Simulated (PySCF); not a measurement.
**doublet [C3H8S2]+ at 5 levels**

We compute a comparison of 5 runs (U-revPBE/cc-pVDZ, UBLYP/cc-pVDZ, UPBE/cc-pVDZ, USVWN5/cc-pVDZ, UTPSS/cc-pVDZ) of doublet [C3H8S2]+. Input form: a Python script.

The calculation is run with PySCF 2.14.0.

1 further run of the same task is left out (set aside as unsound or not needed).

### 1 The system as given

The species is [C3H8S2]+ (13 atoms), meant as a doublet with charge +1. SMILES of the parent species: `SCCCS`. The coordinates come from a GFN2-xTB relaxation. This is one conformer, not always the lowest. That shape belongs to the parent species and isn't relaxed for this state.

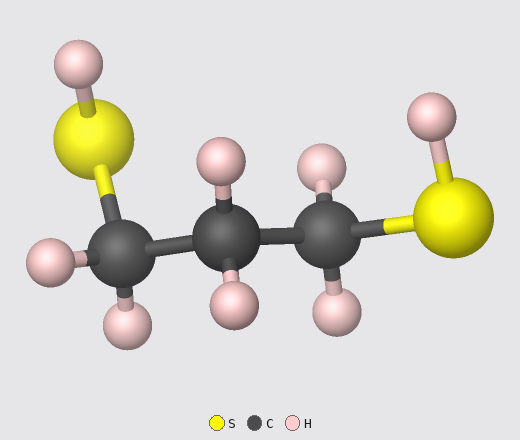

Viewed from a chosen angle; sulfur yellow, carbon dark grey, hydrogen pink.

### 2 The energy at U-revPBE/cc-pVDZ (run 1)

job.py reads:

```python
from pyscf import gto, dft

mol = gto.M(
    atom='''
S       -2.216140      -0.343230       0.749760
C       -0.482200      -0.803840       1.106890
C        0.522450       0.063600       0.363070
C        0.404380      -0.109740      -1.143060
S        1.622420       0.905270      -2.045910
H       -2.155670       0.868190       1.300620
H       -0.402320      -1.845960       0.798970
H       -0.336950      -0.738270       2.184600
H        0.365070       1.114040       0.625340
H        1.529980      -0.213940       0.682380
H       -0.592140       0.154890      -1.496530
H        0.623200      -1.137160      -1.433520
H        1.117900       2.086160      -1.692620
''',
    verbose=3,
    charge=1,
    max_memory=1860,
    basis='cc-pvdz',
    spin=1,
)

mf = dft.UKS(mol)
mf.xc = 'revpbe'
mf.conv_tol = 1e-10
mf.grids.level = 5
mf.kernel()
if not mf.converged:
    mf = mf.newton().run(mf.mo_coeff, mf.mo_occ)

energy = mf.e_tot
print('Final energy', energy)
```

Launch:

```sh
$ OMP_NUM_THREADS=1 python job.py
```

Output:

```text
converged SCF energy = -915.040942604568  <S^2> = 0.75153609  2S+1 = 2.0015355
Final energy -915.0409426045678
```

Run time: 1.8 min. Hardware: 1 thread of Arm Neoverse V1, shared host; peak memory 0.69 GiB.

### 3 The energy at UBLYP/cc-pVDZ (run 2)

run.py reads:

```python
from pyscf import gto, dft

mol = gto.M(
    atom='''
S     -2.216140    -0.343230     0.749760
C     -0.482200    -0.803840     1.106890
C      0.522450     0.063600     0.363070
C      0.404380    -0.109740    -1.143060
S      1.622420     0.905270    -2.045910
H     -2.155670     0.868190     1.300620
H     -0.402320    -1.845960     0.798970
H     -0.336950    -0.738270     2.184600
H      0.365070     1.114040     0.625340
H      1.529980    -0.213940     0.682380
H     -0.592140     0.154890    -1.496530
H      0.623200    -1.137160    -1.433520
H      1.117900     2.086160    -1.692620
''',
    charge=1,
    verbose=4,
    basis='cc-pvdz',
    max_memory=1860,
    spin=1,
)

ks = dft.UKS(mol)
ks.xc = 'blyp'
ks.conv_tol = 1e-10
ks.grids.level = 5
ks.kernel()
if not ks.converged:
    ks = ks.newton().run(ks.mo_coeff, ks.mo_occ)

e_final = ks.e_tot
print(f'total energy: {e_final:.8f} hartree')
```

Launch:

```sh
$ OMP_NUM_THREADS=1 python run.py
```

Output:

```text
PySCF version 2.14.0

[... 64 lines left out ...]
[... the frontier-level lines of each cycle are left out ...]
[... 62 lines left out ...]
SCF not converged.
SCF energy = -915.13177384979 after 50 cycles  <S^2> = 0.7514326  2S+1 = 2.0014321
[... 25 lines left out ...]
becke partition: Becke, JCP 88, 2547 (1988); DOI:10.1063/1.454033
pruning grids: <function nwchem_prune>
grids dens level: 5
symmetrized grids: False
atomic radii adjust function: <function treutler_atomic_radii_adjust>
small_rho_cutoff = 0
******** <class 'pyscf.dft.uks.UKS'> Newton solver flags ********
SCF tol = 1e-10
conv_tol_grad = None
max. SCF cycles = 50
direct_scf = True
direct_scf_tol = 1e-13
max_cycle_inner = 12
max_stepsize = 0.05
ah_start_tol = 1e+09
ah_level_shift = 0
ah_conv_tol = 1e-12
ah_lindep = 1e-14
ah_start_cycle = 1
ah_max_cycle = 40
ah_grad_trust_region = 2.5
kf_interval = 4
kf_trust_region = 5
canonicalization = True
Set conv_tol_grad to 1e-05
Initial guess E= -915.13177384979  |g|= 3.92378e-05
macro= 0  E= -915.131773851461  delta_E= -1.6712e-09  |g|= 3.92378e-05  1 KF 4 JK
macro= 1  E= -915.131773851459  delta_E= 1.36424e-12  |g|= 8.66213e-07  1 KF 2 JK
Canonicalize SCF orbitals
macro X = 2  E=-915.131773851459  |g|= 8.66213e-07  total 3 KF 9 JK
converged SCF energy = -915.131773851459  <S^2> = 0.7514326  2S+1 = 2.0014321
total energy: -915.13177385 hartree
```

It took 2.7 min on 1 thread of Arm Neoverse V1, shared host; peak memory 1 GiB.

Run 3 isn't shown in full; the table further down has it.

### 4 The energy at USVWN5/cc-pVDZ (run 4)

calc.py reads:

```python
from pyscf import gto, dft

mol = gto.M(
    atom=[
    ('S', (-2.216140, -0.343230, 0.749760)),
    ('C', (-0.482200, -0.803840, 1.106890)),
    ('C', (0.522450, 0.063600, 0.363070)),
    ('C', (0.404380, -0.109740, -1.143060)),
    ('S', (1.622420, 0.905270, -2.045910)),
    ('H', (-2.155670, 0.868190, 1.300620)),
    ('H', (-0.402320, -1.845960, 0.798970)),
    ('H', (-0.336950, -0.738270, 2.184600)),
    ('H', (0.365070, 1.114040, 0.625340)),
    ('H', (1.529980, -0.213940, 0.682380)),
    ('H', (-0.592140, 0.154890, -1.496530)),
    ('H', (0.623200, -1.137160, -1.433520)),
    ('H', (1.117900, 2.086160, -1.692620)),
],
    charge=1,
    max_memory=1860,
    basis='cc-pvdz',
    spin=1,
    verbose=4,
)

mf = dft.UKS(mol, xc='svwn')
mf.grids.level = 5
mf.conv_tol = 1e-10
mf.kernel()
if not mf.converged:
    mf = mf.newton().run(mf.mo_coeff, mf.mo_occ)

e_tot = mf.e_tot
print(f'total energy: {e_tot:.8f} hartree')
```

Launch:

```sh
$ OMP_NUM_THREADS=1 python calc.py
```

Output:

```text
PySCF version 2.14.0

[... 125 lines left out ...]
converged SCF energy = -911.343356210539  <S^2> = 0.75087599  2S+1 = 2.0008758
total energy: -911.34335621 hartree
```

Wall time 70 s (1 thread of Arm Neoverse V1, shared host); peak memory 0.46 GiB.

### 5 A single-point energy at UTPSS/cc-pVDZ (run 5)

calc.py reads:

```python
from pyscf import gto, dft

system = gto.M(
    atom='''
S     -2.216140    -0.343230     0.749760
C     -0.482200    -0.803840     1.106890
C      0.522450     0.063600     0.363070
C      0.404380    -0.109740    -1.143060
S      1.622420     0.905270    -2.045910
H     -2.155670     0.868190     1.300620
H     -0.402320    -1.845960     0.798970
H     -0.336950    -0.738270     2.184600
H      0.365070     1.114040     0.625340
H      1.529980    -0.213940     0.682380
H     -0.592140     0.154890    -1.496530
H      0.623200    -1.137160    -1.433520
H      1.117900     2.086160    -1.692620
''',
    max_memory=1860,
    verbose=3,
    basis='cc-pvdz',
    spin=1,
    charge=1,
)

mf = dft.UKS(system)
mf.xc = 'tpss'
mf.grids.level = 5
mf.conv_tol = 1e-10
mf.kernel()
if not mf.converged:
    mf = mf.newton().run(mf.mo_coeff, mf.mo_occ)

etot = mf.e_tot
print(f'total energy: {etot:.8f} hartree')
```

Launch:

```sh
$ OMP_NUM_THREADS=1 python calc.py
```

Output:

```text
WARN: HOMO -0.2660080531406 >= LUMO -0.266008053140599

converged SCF energy = -915.2901779919  <S^2> = 0.75206942  2S+1 = 2.0020684
total energy: -915.29017799 hartree
```

Run time: 4 min. Hardware: 1 thread of Arm Neoverse V1, shared host; peak memory 0.72 GiB.

### 6 All runs side by side

| run | level | energy (Eh) | HOMO energy (eV) | LUMO energy (eV) | ⟨S²⟩ | wall time |
| --- | --- | --- | --- | --- | --- | --- |
| 1 | U-revPBE/cc-pVDZ | -915.040943 | -11.18 | -10.69 | 0.752 | 1.8 min |
| 2 | UBLYP/cc-pVDZ | -915.131774 | -11.06 | -10.57 | 0.751 | 2.7 min |
| 3 | UPBE/cc-pVDZ | -914.707125 | -11.23 | -10.74 | 0.751 | 1.7 min |
| 4 | USVWN5/cc-pVDZ | -911.343356 | -11.42 | -10.91 | 0.751 | 70 s |
| 5 | UTPSS/cc-pVDZ | -915.290178 | -11.24 | -10.74 | 0.752 | 4 min |

### 7 Results

| quantity | value |
| --- | --- |
| run 5: total energy | -915.29018 Eh |
| run 5: HOMO energy (highest over α and β) | -11.24 eV |
| run 5: LUMO energy (lowest over α and β) | -10.74 eV |
| run 5: ⟨S²⟩ | 0.752 |

What this shows: Totals of different functionals can't be ranked against each other. All runs together took 11 min, the longest 4 min.
